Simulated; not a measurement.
Ga₂O₃: single-point calculation

Ga₂O₃ (R-3c, 10 atoms in the cell), computed with DFT PBE, scalar-relativistic, plane waves, PAW, no spin polarisation.

The structure derives from a Materials Project entry.

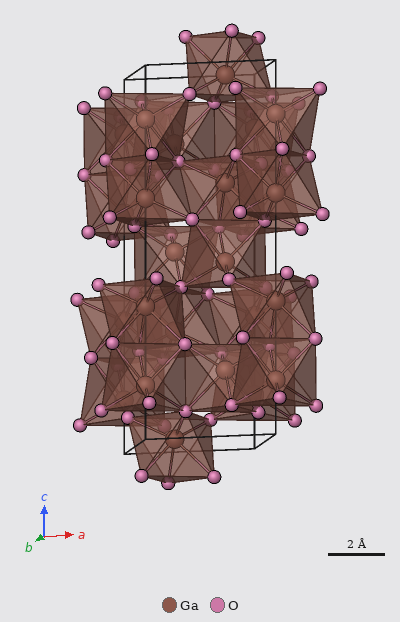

Fig. 1: The structure (polyhedral view of the cell 3 times as large as that of the calculation, set on its symmetry axes, seen at an oblique angle; polyhedra are completed across the faces of the cell).

### The input
```yaml
crystal:
  lattice:
    - [2.49869919, 1.44262465, 4.48354977]
    - [-2.49869919, 1.44262465, 4.48354977]
    - [0.0, -2.8852493, 4.48354977]
  atoms:
    - { symbol: Ga, position: [0.85558558, 0.85558558, 0.85558558] }
    - { symbol: Ga, position: [0.64441442, 0.64441442, 0.64441442] }
    - { symbol: Ga, position: [0.14441442, 0.14441442, 0.14441442] }
    - { symbol: Ga, position: [0.35558558, 0.35558558, 0.35558558] }
    - { symbol: O, position: [0.75, 0.44683282, 0.05316718] }
    - { symbol: O, position: [0.44683282, 0.05316718, 0.75] }
    - { symbol: O, position: [0.05316718, 0.75, 0.44683282] }
    - { symbol: O, position: [0.25, 0.55316718, 0.94683282] }
    - { symbol: O, position: [0.94683282, 0.25, 0.55316718] }
    - { symbol: O, position: [0.55316718, 0.94683282, 0.25] }
basis:
  ecutwfc: 420
kpoints:
  mp_grid: { grid: [6, 6, 6] }
hamiltonian:
  xc: pbe
scf:
  occupations: { method: gaussian, width: 0.1 }
output:
  forces: true
  stress: true
  eigenvalues: true
```

Run on 8 threads of Arm Neoverse V1, 24 GiB of memory available, shared host.

Command:
```bash
dft run input.yaml --threads 8 --pin off --max-ram 20480MiB --backend cpu --events-out ev --progress --plain --runs-dir out
```

### The program's output
```
Engine: dft, aarch64-unknown-linux-gnu
Pseudopotentials: kind: paw
Pseudopotential: Ga, paw, valence charge 13, recommended cutoff 420 eV (normal), Ga.paw
Pseudopotential: O, paw, valence charge 6, recommended cutoff 420 eV (normal), O.paw
Functional definition: PBE
  parameter kappa = 0.804
  parameter beta = 0.06672455060314922
  exchange = pbe_x(kappa = kappa, mu = beta*pi^2/3)
  correlation = pbe_c(beta = beta)
Crystal: 10 atoms, lattice volume = 96.971 Å³
Basis set: ecut = 420 eV, 1899 PW (Γ), exchange–correlation on 72×72×72 points (8 copies of the dense FFT grid, shifted against one another)
Bands: 54, of which v1, the nominal top of the filled ones, is band 44 counted from 1 (43 counted from 0)
Symmetry: 12 space group operations
Space group: R-3c (ITA 167), of the structure as read, at distance tolerance 4.6e-5 Å
k-points: 32 of 216
Non-local potential: Ga, projectors of the file, l = 0: 2, l = 1: 2, l = 2: 3, l = 3: 1
Non-local potential: O, projectors of the file, l = 0: 2, l = 1: 2, l = 2: 1
PAW form: soft (Blöchl's): semilocal exchange-correlation on the pseudo side does not see the compensation charge
PAW one-centre angular grid: Ga, 590 points (default); XC on 64 Gauss nodes
PAW one-centre angular grid: O, 110 points (default); XC on 64 Gauss nodes
Initial density: superposition of atomic densities (neutral atoms: chi_scale 0, normalization atom), corrected by the library's trained network
Initial wavefunctions: pseudopotential atomic-orbital guess
Functional: x = pbe(κ = 0.804, μ = 0.2195149727645171), c = pbe(β = 0.06672455060314922)
SCF iter   1: F=—  HF=-18539.725759 eV  |F-HF|=—  |Δ(HF+E_count)|=         —  Δρ=1.03e-3  dr2=2.33e-4  ethr=1.77e-3  ⟨swp⟩=5.8  Hψ=6236  notcnv=0  defer=25
preconditioner: auto → Resta (q_TF=auto, 2.685 Å⁻¹)  ε∞=4.8  [insulator: Δε(μ)=2.783 eV  Ē_g=18.153 eV  σ=0.100 eV  W_gap=1.00  n_scr=26 (ndim 8)  ℏωp=35.4 eV  f_vac=0.015  D(μ)=0.00/eV (n_scr^D=0)  ε∞_Penn≈4.8]
SCF iter   2: F=—  HF=-18539.726156 eV  |F-HF|=—  |Δ(HF+E_count)|=   3.97e-4  Δρ=5.69e-4  dr2=6.70e-5  ethr=2.65e-7  ⟨swp⟩=2.7  Hψ=3800  notcnv=0  defer=31
SCF iter   3: F=—  HF=-18539.726528 eV  |F-HF|=—  |Δ(HF+E_count)|=   3.72e-4  Δρ=2.70e-4  dr2=1.99e-5  ethr=7.61e-8  ⟨swp⟩=2.0  Hψ=2714  notcnv=0  defer=5
automatic band count: iteration 3 solves 52 bands in place of 54: the levels show a gap, and the empty bands left out lie too high to hold charge; the band table lists the bands solved (type scf.n_extra_bands for more)
SCF iter   4: F=—  HF=-18539.726619 eV  |F-HF|=—  |Δ(HF+E_count)|=   9.10e-5  Δρ=3.79e-5  dr2=1.15e-6  ethr=2.27e-8  ⟨swp⟩=2.0  Hψ=2995  notcnv=0  defer=5
SCF iter   5: F=—  HF=-18539.726621 eV  |F-HF|=—  |Δ(HF+E_count)|=   1.97e-6  Δρ=1.45e-5  dr2=2.10e-7  ethr=1.30e-9  ⟨swp⟩=2.0  Hψ=2957  notcnv=0  defer=5
SCF iter   6: F=-18539.726621 eV  HF=-18539.726621 eV  |F-HF|=2.01e-8  |Δ(HF+E_count)|=   2.96e-7  Δρ=6.97e-6  dr2=2.90e-8  ethr=1.14e-10  ⟨swp⟩=8.3  Hψ=6855  notcnv=0
SCF 1 converged in 6 iterations: F = -18539.726621 eV  dr2 = 2.90e-8
  greatest PAW one-centre occupation: 0.998 electrons in one spin orbital (limit 2), on the Ga atom at site 2 (counted from 0), in its partial waves of l = 2
```

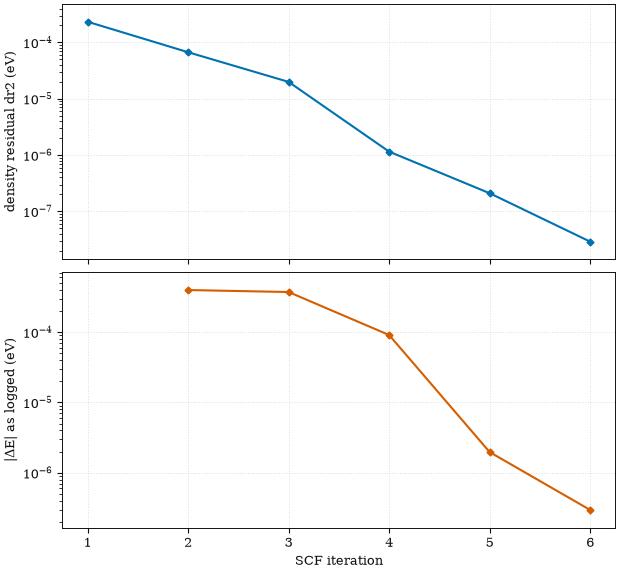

Fig. 2: Convergence of the self-consistent field: density residual dr2 and size of the energy change against the SCF iteration. The residual falls at every step.

```
SCF converged after 6 iterations
Free energy (F): -18539.726621 eV
Harris-Foulkes:  -18539.726621 eV  (|F-HF|=2.01e-8)
Internal energy: -18539.726621 eV  (E = F + TS)
E sigma→0 (E₀):  -18539.726621 eV
Fermi energy:    10.545912 eV
--- Per-component energies (eV) ---
  E_band       = 7.466436
  E_kinetic    = 1524.240279
  E_local      = -8530.711605  (includes V_loc(G=0)·N_el)
  E_nonlocal   = 2024.128469
  E_hartree    = 3856.530337
  E_xc         = -713.433199
  E_vxc        = -791.912504  (∫ρ·V_xc dr)
  E_paw        = -8946.886420  (= ΣΔE_a)
  E_vpaw       = -1931.361925  (= ΣTr[D̂ρ^β])
  E_aug_tail   = 0.014648  (compensation charges beyond the density's cutoff)
  E_ewald      = -7753.609130
  E_smearing   = -0.000000  (= −TS)
  E_closure    = -0.000000  (closes the sum)
  Σ components = -18539.726621   (vs F -18539.726621, Δ=0.00e0)
--- Forces (eV/Å), atoms counted from 1 ---
  atom   1  Ga     0.00000000     0.00000000     0.04704939
  atom   2  Ga     0.00000000     0.00000000    -0.04704939
  atom   3  Ga    -0.00000000    -0.00000000    -0.04704939
  atom   4  Ga    -0.00000000     0.00000000     0.04704939
  atom   5  O      0.00488408    -0.00845947    -0.00000000
  atom   6  O     -0.00976816     0.00000000    -0.00000000
  atom   7  O      0.00488408     0.00845947     0.00000000
  atom   8  O     -0.00488408     0.00845947     0.00000000
  atom   9  O     -0.00488408    -0.00845947    -0.00000000
  atom  10  O      0.00976816    -0.00000000     0.00000000
  max |Σ_I F_I| component: 9.83e-18 eV/Å
--- Stress (GPa, compression-positive) ---
        8.188351       0.000000       0.000000
       -0.000000       8.188351      -0.000000
       -0.000000      -0.000000       7.601180
  P = ⅓ Tr σ = 7.9926 GPa (79.926 kbar)
--- Band table (eV; the first three rows and the last of 32) ---
  k-point 0: bands = ["-9.8080", "-7.8326", "-7.8326", "-7.7956", "-7.7777", "-7.7777", "-3.5595", "-3.5595", "-3.4706", "-3.4706", "-3.3975", "-3.3668", "-3.3205", "-3.3205", "-3.2848", "-3.2848", "-3.2319", "-3.2319", "-3.1626", "-3.1558", "-3.1558", "-3.1519", "-2.9165", "-2.9165", "-2.3125", "-2.3125", "1.9653", "2.6396", "3.9088", "3.9088", "4.9173", "5.2152", "5.5754", "5.5754", "5.8726", "8.1431", "8.1431", "8.6154", "8.6154", "8.8203", "8.8342", "8.8342", "8.8971", "8.8971", "11.9365", "15.8181", "15.9705", "18.0314", "19.3148", "19.3148", "19.4226", "20.1075"]
  k-point 1: bands = ["-9.6834", "-7.9564", "-7.8438", "-7.8379", "-7.7898", "-7.7648", "-3.5440", "-3.5422", "-3.4668", "-3.4617", "-3.3979", "-3.3682", "-3.3145", "-3.3126", "-3.2967", "-3.2909", "-3.2434", "-3.2361", "-3.1709", "-3.1573", "-3.1538", "-3.1020", "-2.9503", "-2.9131", "-2.4271", "-2.3503", "2.1276", "2.6030", "3.5243", "4.4110", "4.5896", "5.3904", "5.8203", "6.1966", "6.4703", "7.3897", "8.0257", "8.1349", "8.3882", "8.5927", "8.6240", "8.7074", "8.9631", "9.0735", "12.7820", "15.7200", "16.3197", "17.6708", "18.4194", "19.0731", "20.0108", "20.0830"]
  k-point 2: bands = ["-9.3345", "-8.3305", "-7.8759", "-7.8627", "-7.8007", "-7.7801", "-3.5171", "-3.4964", "-3.4494", "-3.4423", "-3.3965", "-3.3761", "-3.3325", "-3.3284", "-3.2945", "-3.2917", "-3.2532", "-3.2378", "-3.1956", "-3.1601", "-3.1508", "-3.0506", "-2.9399", "-2.8886", "-2.6363", "-2.4817", "2.4366", "2.9291", "3.0052", "4.4816", "5.1659", "5.8551", "5.9399", "6.6209", "7.0058", "7.1572", "7.4710", "7.5231", "8.1614", "8.1957", "8.4267", "8.5068", "8.9551", "9.0905", "14.2613", "15.6010", "16.2641", "16.8800", "18.3777", "18.7016", "19.9316", "20.5376"]
  k-point 31: bands = ["-8.9279", "-8.9279", "-7.8079", "-7.8079", "-7.8079", "-7.8079", "-3.4752", "-3.4752", "-3.4752", "-3.4752", "-3.4580", "-3.4580", "-3.3335", "-3.3335", "-3.3335", "-3.3335", "-3.1698", "-3.1698", "-3.1698", "-3.1698", "-3.0946", "-3.0946", "-2.7063", "-2.7063", "-2.7063", "-2.7063", "2.9537", "2.9537", "4.7612", "4.7612", "5.2554", "5.2554", "5.2554", "5.2554", "6.6706", "6.6706", "7.6767", "7.6767", "7.6767", "7.6767", "8.8497", "8.8497", "8.8497", "8.8497", "14.9935", "14.9935", "17.0053", "17.0053", "18.6147", "18.6147", "20.7062", "20.7062"]
```

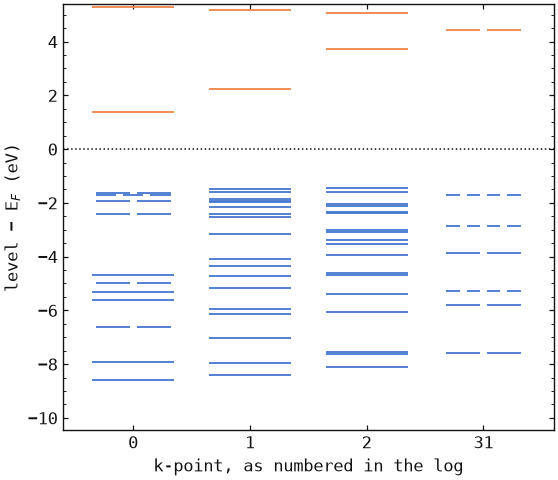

Fig. 3: Kohn–Sham levels near the Fermi level (dotted) at the few k-points that the log prints; levels within 0.02 eV of each other stand side by side. Among these points the highest filled and lowest empty levels are 2.85 eV apart; the gap on the full mesh, 2.79 eV, has an edge at a point that isn't printed.

### Key numbers

```tsv
quantity	value
outcome	converged
space group (tolerance 0.01 Å)	R-3c (167)
electrons treated	88
free energy	−18539.7266 eV
Fermi energy	10.546 eV
gap on the k-point mesh	2.79 eV
pressure	7.99 GPa
largest force (length of the vector)	0.047 eV/Å
wall time	1.8 s (CPU time 13 s)
peak memory	0.54 GiB
```

### Remarks

The cell is under a pressure of 8.0 GPa at this level, so it is not at its equilibrium volume.
